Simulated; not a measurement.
# Ge on the Ga site in Ga₂O₃: how the atoms around it move

Ge on the Ga site in Ga₂O₃, a crystal with space group C2/m: charge state +1, in a supercell of 120 atoms. The atoms were relaxed with r²SCAN.

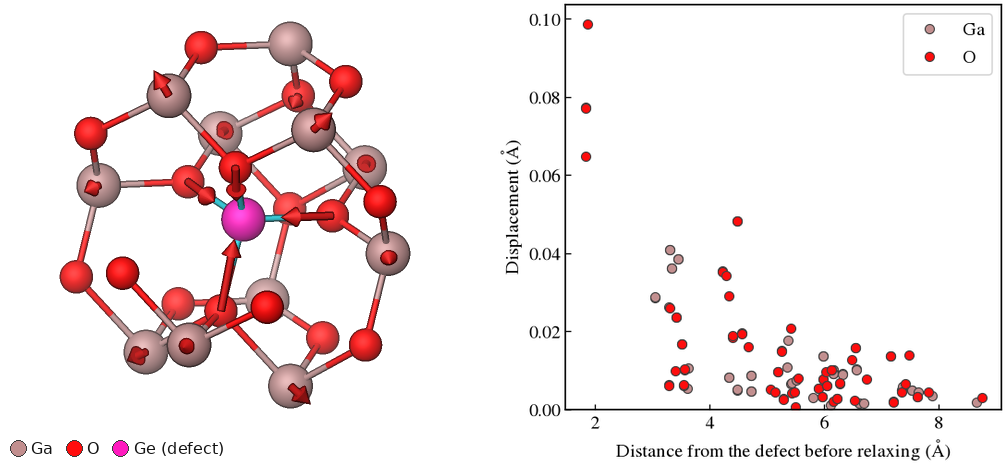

Left: the surroundings of the defect before relaxing, with arrows 15 times as long as the displacements. Right: how far each other atom moves.

The nearest neighbours of the Ge atom are four O. Their distance from it shrinks from 1.84 to 1.77 Å on average. The largest displacement of another atom is 0.10 Å; beyond 4.6 Å, half the shortest distance between a defect and its periodic image, no atom moves by more than 0.03 Å.

Measured cost: 10 s on 1 × NVIDIA GB200 (shared by up to 2 runs) with 32 threads of Arm Neoverse V2, shared host (relaxation of atoms, r2SCAN, Ga47GeO72, 120 atoms, charge +1, k-mesh 1×1×1, cutoff 500 eV).
